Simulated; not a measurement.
# Single-point calculation of B$_{23}$N$_{24}$ (charge −1) (part 1 of 2)

System: B$_{23}$N$_{24}$ (defect cell, 47 atoms in the cell, total charge −1).
Method: DFT PBE, scalar-relativistic, plane waves, PAW, spin-polarised.

The structure derives from a Materials Project entry.

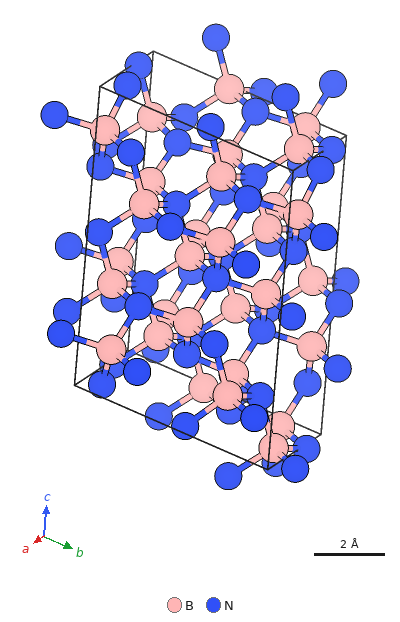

Figure 1. The structure (ball-and-stick view of the cell of the calculation, seen slightly off an axis; bonded neighbours outside the cell are drawn too).

**Input**
```yaml
crystal:
  lattice:
    - [-3.830909, 2.211777, -4.226855]
    - [3.830909, -2.211777, -4.226855]
    - [-3.830909, -6.63533, 4.226855]
  atoms:
    - { symbol: B, position: [0.1693558653, 0.8343841496, 0.0003253176] }
    - { symbol: B, position: [0.8328081082, 0.0020464086, 0.8340760983] }
    - { symbol: B, position: [0.3357115615, 0.4993622405, 0.8343800816] }
    - { symbol: B, position: [0.0007603852, 0.666533476, 0.666580459] }
    - { symbol: B, position: [0.501465314, 0.1669169027, 0.6685257748] }
    - { symbol: B, position: [0.1659872942, 0.3325806724, 0.4997401092] }
    - { symbol: B, position: [0.666565786, 0.833171191, 0.5008904624] }
    - { symbol: B, position: [0.3344906026, 0.0002775623, 0.3340642804] }
    - { symbol: B, position: [0.8332477542, 0.4986967515, 0.3321018903] }
    - { symbol: B, position: [0.5016315474, 0.6653338902, 0.1662772029] }
    - { symbol: B, position: [-0.0009566329, 0.1682992695, 0.1665722262] }
    - { symbol: B, position: [0.5864803781, 0.9164574004, 0.0003228793] }
    - { symbol: B, position: [0.0823205433, 0.415441347, 0.0003174146] }
    - { symbol: B, position: [0.7494254553, 0.5814616089, 0.8336345172] }
    - { symbol: B, position: [0.2506577555, 0.084703038, 0.8326387479] }
    - { symbol: B, position: [0.9161890709, 0.2495481995, 0.6670037782] }
    - { symbol: B, position: [0.4167132169, 0.7491198947, 0.6669873513] }
    - { symbol: B, position: [0.0829358715, 0.9156600168, 0.4998654035] }
    - { symbol: B, position: [0.5833919522, 0.4161041628, 0.5007868452] }
    - { symbol: B, position: [0.2495028126, 0.5828718707, 0.3336399813] }
    - { symbol: B, position: [0.7500213073, 0.0824512903, 0.3336584715] }
    - { symbol: B, position: [0.4183338747, 0.2523780658, 0.1680075225] }
    - { symbol: B, position: [0.9160684877, 0.7481179188, 0.1669988086] }
    - { symbol: "N", position: [0.8712801655, 0.5375809719, 0.0003214664], spin: 0.35 }
    - { symbol: "N", position: [0.3573117728, 0.0232163811, 0.0003254014], spin: 0.06 }
    - { symbol: "N", position: [0.0196366831, 0.1874504127, 0.8337947559] }
    - { symbol: "N", position: [0.5205160318, 0.6857427782, 0.8330521404] }
    - { symbol: "N", position: [0.1871136127, 0.8523458453, 0.6663109272] }
    - { symbol: "N", position: [0.6872188287, 0.3532296308, 0.6671800812] }
    - { symbol: "N", position: [0.3537308045, 0.5197581849, 0.5001271091] }
    - { symbol: "N", position: [0.8539224326, 0.0199521534, 0.5005107131] }
    - { symbol: "N", position: [0.5211096364, 0.1863560679, 0.3343322163] }
    - { symbol: "N", position: [0.0203482878, 0.686361688, 0.3334602545] }
    - { symbol: "N", position: [0.6877683043, 0.8530135668, 0.1675894785] }
    - { symbol: "N", position: [0.1861522523, 0.3539782943, 0.166854992] }
    - { symbol: "N", position: [0.780915879, 0.0821297251, 0.0003228574], spin: 0.34 }
    - { symbol: "N", position: [0.2735415468, 0.6045521946, 0.0003234762] }
    - { symbol: "N", position: [0.9399753, 0.7707478824, 0.8328014704], spin: 0.07 }
    - { symbol: "N", position: [0.4162133107, 0.2645310931, 0.8179324971], spin: 0.34 }
    - { symbol: "N", position: [0.1021441693, 0.4367716107, 0.6658346441] }
    - { symbol: "N", position: [0.603660587, 0.9369430626, 0.6673384995] }
    - { symbol: "N", position: [0.2691772813, 0.10275337, 0.4988871499] }
    - { symbol: "N", position: [0.7706149174, 0.6041910631, 0.5017590432] }
    - { symbol: "N", position: [0.4366234834, 0.7712539481, 0.3348112101] }
    - { symbol: "N", position: [0.9366250007, 0.2699196904, 0.3332983166] }
    - { symbol: "N", position: [0.598567296, 0.4469490079, 0.1827299053], spin: 0.34 }
    - { symbol: "N", position: [0.1074712905, 0.9382559294, 0.1678350904], spin: 0.07 }
magnetization:
  spin_polarized: true
total_charge: -1
basis:
  ecutwfc: 420
  fft_grid_basis: typed
kpoints:
  mp_grid: { grid: [2, 2, 2] }
hamiltonian:
  xc: pbe
  pseudopotentials: { kind: paw }
scf:
  occupations: { method: gaussian, width: 0.05 }
output:
  forces: true
  stress: false
  eigenvalues: true
  bader: true
  write_density: true
  volumetric_format: npy
  populations: true
```

Launched with:
```bash
dft run input.yaml --threads 4 --pin off --max-ram 10240MiB --backend cpu --events-out ev --progress --plain --runs-dir out
```

**Log**
```
Engine: dft, aarch64-unknown-linux-gnu
Pseudopotentials: kind: paw
Pseudopotential: B, paw, valence charge 3, recommended cutoff 420 eV (normal), B.paw
Pseudopotential: N, paw, valence charge 5, recommended cutoff 420 eV (normal), N.paw
Functional definition: PBE
  parameter kappa = 0.804
  parameter beta = 0.06672455060314922
  exchange = pbe_x(kappa = kappa, mu = beta*pi^2/3)
  correlation = pbe_c(beta = beta)
Crystal: 47 atoms, lattice volume = 286.517 Å³
Basis set: ecut = 420 eV, 5613 PW (Γ), exchange–correlation on 90×90×120 points (8 copies of the dense FFT grid, shifted against one another)
Bands: 143, of which v1, the nominal top of the filled ones, is band 95 counted from 1 (94 counted from 0)
Symmetry: 1 space group operations
Space group: P1 (ITA 1), of the structure as read, at distance tolerance 6.6e-5 Å
Magnetic group: BNS 1.1 (UNI 1), of the structure as read, at distance tolerance 6.6e-5 Å
k-points: 8
Non-local potential: B, projectors of the file, l = 0: 2, l = 1: 2, l = 2: 1
Non-local potential: N, projectors of the file, l = 0: 2, l = 1: 2, l = 2: 1
PAW form: soft (Blöchl's): semilocal exchange-correlation on the pseudo side does not see the compensation charge
PAW one-centre angular grid: B, 110 points (default); XC on 64 Gauss nodes
PAW one-centre angular grid: N, 110 points (default); XC on 64 Gauss nodes
Initial density: superposition of atomic densities (chi_scale 0.1, normalization cell, long waves kept (reshape's long-wave potential 0.11 eV rms))
Starting moments: Σ|m| = 1.57 μB on 7 of 47 sites
Initial wavefunctions: pseudopotential atomic-orbital guess
Functional: x = pbe(κ = 0.804, μ = 0.2195149727645171), c = pbe(β = 0.06672455060314922)
SCF iter   1: F=—  HF=-12852.584977 eV  |F-HF|=—  |Δ(HF+E_count)|=         —  Δρ=7.00e-2 (↑7.00e-2 ↓6.86e-2)  dr2=4.33e1  dr2_m=3.43e-1  M=2.000 μB ∫|m|=2.061 μB  β_m=0.30  ethr=3.10e-3  ⟨swp⟩=6.0  Hψ=9444  notcnv=0  defer=367
preconditioner: auto → Kerker (q_TF=auto, 2.548 Å⁻¹)  [metal: Δε(μ)=0.011 eV  Ē_g=17.756 eV  σ=0.050 eV  W_gap=0.12  n_scr=78 (ndim 8)  ℏωp=30.2 eV  f_vac=0.000  D(μ)=11.22/eV (n_scr^D=102)]
spin=Collinear: Kerker preconditioning applied to the charge; magnetization (m = ρ↑ − ρ↓) channel mixes plain (no charge-response kernel on spin).
SCF iter   2: F=—  HF=-12844.539588 eV  |F-HF|=—  |Δ(HF+E_count)|=    8.05e0  Δρ=4.73e-2 (↑4.73e-2 ↓4.66e-2)  dr2=1.94e1  dr2_m=1.68e-1  M=2.000 μB ∫|m|=2.076 μB  β_m=1.00  ethr=3.10e-3  ⟨swp⟩=2.0  Hψ=3920  notcnv=0  defer=638
SCF iter   3: F=—  HF=-12839.075262 eV  |F-HF|=—  |Δ(HF+E_count)|=    5.46e0  Δρ=2.01e-2 (↑1.92e-2 ↓2.01e-2)  dr2=2.88e0  dr2_m=1.91e-2  M=2.000 μB ∫|m|=2.139 μB  β_m=0.30  ethr=3.10e-3  ⟨swp⟩=2.4  Hψ=3306  notcnv=0  defer=638
SCF iter   4: F=—  HF=-12838.618895 eV  |F-HF|=—  |Δ(HF+E_count)|=   4.56e-1  Δρ=1.15e-2 (↑8.51e-3 ↓1.15e-2)  dr2=8.55e-1  dr2_m=2.95e-2  M=2.000 μB ∫|m|=2.141 μB  β_m=0.30  ethr=1.52e-3  ⟨swp⟩=2.1  Hψ=2772  notcnv=0  defer=632
SCF iter   5: F=—  HF=-12838.592365 eV  |F-HF|=—  |Δ(HF+E_count)|=   2.65e-2  Δρ=3.45e-3 (↑3.45e-3 ↓3.45e-3)  dr2=5.81e-2  dr2_m=1.34e-3  M=2.000 μB ∫|m|=2.144 μB  β_m=0.30  ethr=4.50e-4  ⟨swp⟩=3.0  Hψ=3312  notcnv=0  defer=632
SCF iter   6: F=—  HF=-12838.620023 eV  |F-HF|=—  |Δ(HF+E_count)|=   2.77e-2  Δρ=2.75e-3 (↑2.65e-3 ↓2.75e-3)  dr2=2.97e-2  dr2_m=2.41e-3  M=2.000 μB ∫|m|=2.149 μB  β_m=0.30  ethr=3.06e-5  ⟨swp⟩=1.5  Hψ=1918  notcnv=0  defer=626
SCF iter   7: F=—  HF=-12838.648591 eV  |F-HF|=—  |Δ(HF+E_count)|=   2.86e-2  Δρ=1.43e-3 (↑1.34e-3 ↓1.43e-3)  dr2=1.05e-2  dr2_m=9.10e-4  M=2.000 μB ∫|m|=2.152 μB  β_m=0.30  ethr=1.56e-5  ⟨swp⟩=2.1  Hψ=2914  notcnv=0  defer=626
SCF iter   8: F=—  HF=-12838.657481 eV  |F-HF|=—  |Δ(HF+E_count)|=   8.89e-3  Δρ=6.65e-4 (↑6.65e-4 ↓4.05e-4)  dr2=1.61e-3  dr2_m=3.83e-4  M=2.000 μB ∫|m|=2.155 μB  β_m=0.30  ethr=5.55e-6  ⟨swp⟩=2.0  Hψ=3238  notcnv=0  defer=626
Mixer restart at iter 8: flushing history
spin-set hold released at iteration 8 (site moments contracting): the magnetisation degrees of freedom join the quasi-Newton model from the next iteration; the mixer history was flushed
SCF iter   9: F=—  HF=-12838.658118 eV  |F-HF|=—  |Δ(HF+E_count)|=   6.36e-4  Δρ=1.13e-3 (↑4.64e-4 ↓1.13e-3)  dr2=2.97e-3  dr2_m=1.45e-3  M=2.000 μB ∫|m|=2.158 μB  β_m=0.49  ethr=8.49e-7  ⟨swp⟩=2.0  Hψ=2045  notcnv=0  defer=626
SCF iter  10: F=—  HF=-12838.658811 eV  |F-HF|=—  |Δ(HF+E_count)|=   6.94e-4  Δρ=3.50e-4 (↑3.50e-4 ↓3.42e-4)  dr2=5.44e-4  dr2_m=2.26e-4  M=2.000 μB ∫|m|=2.161 μB  β_m=0.62  ethr=8.49e-7  ⟨swp⟩=2.5  Hψ=2932  notcnv=0  defer=626
SCF iter  11: F=—  HF=-12838.659191 eV  |F-HF|=—  |Δ(HF+E_count)|=   3.79e-4  Δρ=4.44e-4 (↑9.28e-5 ↓4.44e-4)  dr2=1.19e-3  dr2_m=1.42e-4  M=2.000 μB ∫|m|=2.166 μB  β_m=0.70  ethr=2.86e-7  ⟨swp⟩=2.5  Hψ=3126  notcnv=0  defer=626
SCF iter  12: F=—  HF=-12838.659119 eV  |F-HF|=—  |Δ(HF+E_count)|=   7.23e-5  Δρ=1.75e-4 (↑4.15e-5 ↓1.75e-4)  dr2=1.40e-4  dr2_m=1.84e-5  M=2.000 μB ∫|m|=2.166 μB  β_m=0.66  ethr=2.86e-7  ⟨swp⟩=2.1  Hψ=2554  notcnv=0  defer=626
SCF iter  13: F=—  HF=-12838.659124 eV  |F-HF|=—  |Δ(HF+E_count)|=   5.84e-6  Δρ=1.96e-4 (↑2.91e-5 ↓1.96e-4)  dr2=1.09e-4  dr2_m=2.73e-5  M=2.000 μB ∫|m|=2.167 μB  β_m=0.83  ethr=7.36e-8  ⟨swp⟩=2.0  Hψ=2022  notcnv=0  defer=626
SCF iter  14: F=—  HF=-12838.659121 eV  |F-HF|=—  |Δ(HF+E_count)|=   3.17e-6  Δρ=1.49e-4 (↑1.41e-5 ↓1.49e-4)  dr2=8.08e-5  dr2_m=1.45e-5  M=2.000 μB ∫|m|=2.167 μB  β_m=0.92  ethr=5.73e-8  ⟨swp⟩=1.7  Hψ=2252  notcnv=0  defer=626
SCF iter  15: F=—  HF=-12838.659069 eV  |F-HF|=—  |Δ(HF+E_count)|=   5.25e-5  Δρ=1.77e-5 (↑5.40e-6 ↓1.77e-5)  dr2=2.56e-6  dr2_m=1.63e-7  M=2.000 μB ∫|m|=2.167 μB  β_m=0.96  ethr=4.25e-8  ⟨swp⟩=1.5  Hψ=2448  notcnv=0  defer=626
SCF iter  16: F=—  HF=-12838.659069 eV  |F-HF|=—  |Δ(HF+E_count)|=   1.71e-7  Δρ=4.11e-5 (↑5.28e-6 ↓4.11e-5)  dr2=7.29e-6  dr2_m=9.66e-7  M=2.000 μB ∫|m|=2.167 μB  β_m=0.96  ethr=1.35e-9  ⟨swp⟩=2.0  Hψ=2889  notcnv=0  defer=626
SCF iter  17: F=—  HF=-12838.659069 eV  |F-HF|=—  |Δ(HF+E_count)|=   3.37e-7  Δρ=6.21e-6 (↑2.31e-6 ↓6.21e-6)  dr2=1.95e-7  dr2_m=2.08e-8  M=2.000 μB ∫|m|=2.167 μB  β_m=0.95  ethr=1.35e-9  ⟨swp⟩=2.0  Hψ=2869  notcnv=0  defer=626
SCF iter  18: F=—  HF=-12838.659069 eV  |F-HF|=—  |Δ(HF+E_count)|=   2.83e-9  Δρ=7.06e-6 (↑9.46e-7 ↓7.06e-6)  dr2=2.50e-7  dr2_m=2.85e-8  M=2.000 μB ∫|m|=2.167 μB  β_m=0.95  ethr=5.26e-11  ⟨swp⟩=16.7  Hψ=13145  notcnv=0
SCF iter  19: F=-12838.659069 eV  HF=-12838.659069 eV  |F-HF|=1.68e-9  |Δ(HF+E_count)|=   1.34e-8  Δρ=5.23e-7 (↑2.17e-7 ↓5.23e-7)  dr2=2.51e-9  dr2_m=1.54e-10  M=2.000 μB ∫|m|=2.167 μB  ethr=5.26e-11  ⟨swp⟩=2.0  Hψ=5179  notcnv=0
SCF 1 converged in 19 iterations: F = -12838.659069 eV  dr2 = 2.51e-9
  greatest PAW one-centre occupation: 0.803 electrons in one spin orbital (limit 2), on the N atom at site 35 (counted from 0), in its partial waves of l = 0
```

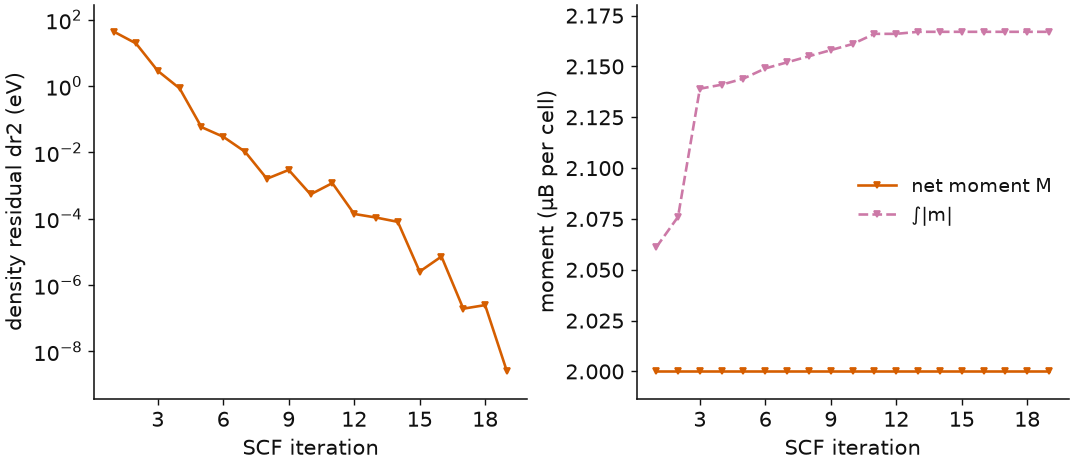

Figure 2. Convergence of the self-consistent field: density residual dr2 and magnetic moment against the SCF iteration. The residual falls unevenly and jumps up by a factor of two or more 2 times on the way down. The net moment stays at 2.0 μB per cell.

```
SCF converged after 19 iterations
Magnetization: 2.0000 μB (96.0000 up, 94.0000 down)
Absolute magnetization: 2.1676 μB (∫|ρ↑−ρ↓|, with the PAW one-centre terms)
Spin contamination: 0.0058 ħ² per cell (⟨S²⟩ above its minimum at these occupations)
Per-site moments (μB) at R_I (Å): [(-0.0009689643529595831, 0.6476624680005187), (-0.0022038761206961575, 0.6261024014145117), (-0.0020239367290457557, 0.6257595277932555), (0.004809037547272752, 0.6422372758038307), (-0.002498358817783379, 0.6256280663187906), (-0.00037112641239494957, 0.6459011163839822), (-0.0003710273537698903, 0.6458963856665413), (0.004810867290416498, 0.6422684376704632), (-0.0025014924245745506, 0.6256176460279902), (-0.0020254245785160697, 0.6257536868425153), (-0.0022014750530166428, 0.6260915244161318), (-0.0030525032903967173, 0.6300658032459657), (-0.0025510000400937012, 0.6274095170219788), (-0.002254999638624103, 0.626830189499948), (-0.003032725771297134, 0.6301011501145451), (-0.000463349547361649, 0.6452116084230246), (-0.0005323332238269012, 0.6453775417363448), (-0.0005606374386661589, 0.6457554831516775), (-0.0005607566961548153, 0.6456931465005067), (-0.0004629608545270869, 0.6452107778002866), (-0.0005323996075973712, 0.645382301262353), (-0.0030350177100743362, 0.6300961378627186), (-0.002255938747289274, 0.6267885236016825), (0.2123584613164373, 0.6267885236016825), (0.03532961568807203, 0.6485435166518337), (0.013325519434189886, 0.6440736741422204), (0.010333480595229127, 0.6453056154599123), (0.008996267527139846, 0.6456506722724024), (0.004911175074484736, 0.6444142185328399), (0.0016579242581549127, 0.6462844003213073), (0.0016576039131155466, 0.64627911525603), (0.008997659956978807, 0.645625196094751), (0.00491329349163126, 0.6444143003380266), (0.010335897246428956, 0.6452850911909046), (0.013326723578832174, 0.6441114239025266), (0.2495244287743262, 0.6260915244161318), (0.027205542272875496, 0.6436075280643374), (0.04558455434524567, 0.6422372758038307), (0.23484518946599492, 0.6256280663187906), (0.025004337193060968, 0.6439271475837992), (0.0073208438178020765, 0.6450632203673411), (0.02546880991319531, 0.643928168322662), (0.025493811139448687, 0.6439401043487819), (0.025009079408660234, 0.6439489821983653), (0.007320330864822493, 0.6450409561676631), (0.2348842374930362, 0.6256176460279902), (0.045618672512556024, 0.6422684376704632)]
Free energy (F): -12838.659069 eV
Harris-Foulkes:  -12838.659069 eV  (|F-HF|=1.68e-9)
Internal energy: -12838.643089 eV  (E = F + TS)
E sigma→0 (E₀):  -12838.651079 eV
Entropy (-TS):   -0.015979 eV (-0.340 meV/atom)
Fermi energy:    11.643512 eV
--- Per-component energies (eV) ---
  E_band       = 543.526027
  E_kinetic    = 4409.432942
  E_local      = -4445.221497  (includes V_loc(G=0)·N_el)
  E_nonlocal   = 1352.569229
  E_hartree    = 1260.178578
  E_xc         = -2215.934602
  E_vxc        = -2757.957237  (∫ρ·V_xc dr)
  E_paw        = -4875.958642  (= ΣΔE_a)
  E_vpaw       = -535.656784  (= ΣTr[D̂ρ^β])
  E_aug_tail   = 0.002418  (compensation charges beyond the density's cutoff)
  E_ewald      = -8323.711516
  E_smearing   = -0.015979  (= −TS)
  E_closure    = 0.000000  (closes the sum)
  E_deformation_potential = -20.085496  (in the stress; not in F)
  Σ components = -12838.659069   (vs F -12838.659069, Δ=0.00e0)
```

Cost: the run behind this (47 atoms in its input) took 4.2 min on 4 threads of Arm Neoverse N1, with a peak memory of 1.4 GiB. The host was shared, and the program was a development build.
